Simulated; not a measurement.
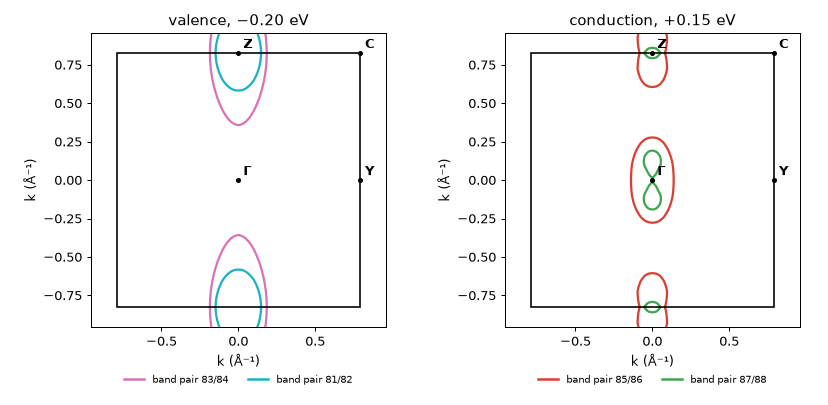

One free-standing NbIO$_{2}$ layer cut from the bulk crystal (space group of the slab cell P2_1/m): constant-energy contours at both band edges (energies from each edge).

Theory: DFT PBE, spin-orbit coupling, plane waves, PAW; levels and slopes on a k mesh at the converged density. Non-magnetic. With an inversion centre and no moment every band is doubly degenerate; a pair is shown and named once. k mesh for the levels: 16×16×1. The geometry was not relaxed (largest force 0.5 eV/Å). The cell comes from a database of computed structures, not from a measurement.

Masses come from a second pass at points close to the extrema; at the energies drawn a band may no longer be parabolic.

**What kind of gap has this crystal, and what size does the calculation give?**

The gap is indirect, 1.04 eV at this level of theory, which underestimates gaps and can reorder valleys that lie close.

**Give the valleys and their effective masses.**

Valence band (extrema up to 0.20 eV from the edge): two equivalent maxima on the Γ–Z line, principal masses 0.55 and 1.49 mₑ. Band pair 83/84 forms the valence edge; band pair 81/82 begins 0.03 eV lower (at Z). The surfaces also take in Z, where this band lies 0.03 eV below its edge, so they needn't be separate pockets.
Conduction band (extrema up to 0.15 eV from the edge): one minimum at Γ, principal masses 0.48 and 7.24 mₑ; two equivalent minima on the Γ–Z line, 0.10 eV above the edge, principal masses 0.87 and 1.25 mₑ. Band pair 85/86 forms the conduction edge; band pair 87/88 begins 0.12 eV higher (on the Γ–Z line).

The mesh is coarse (steps of 0.10 Å⁻¹).

Cost: the run behind this (8 atoms in its input) took 4.8 min of wall time on 2 threads of AMD EPYC 9R45 (Zen 5), with a peak memory of 3.7 GiB. Launch command: `dft run input.yaml --threads 2 --pin off --max-ram 5120MiB --backend cpu --events-out ev --progress --plain --runs-dir out`. The host was shared with other jobs. The program was a development build.
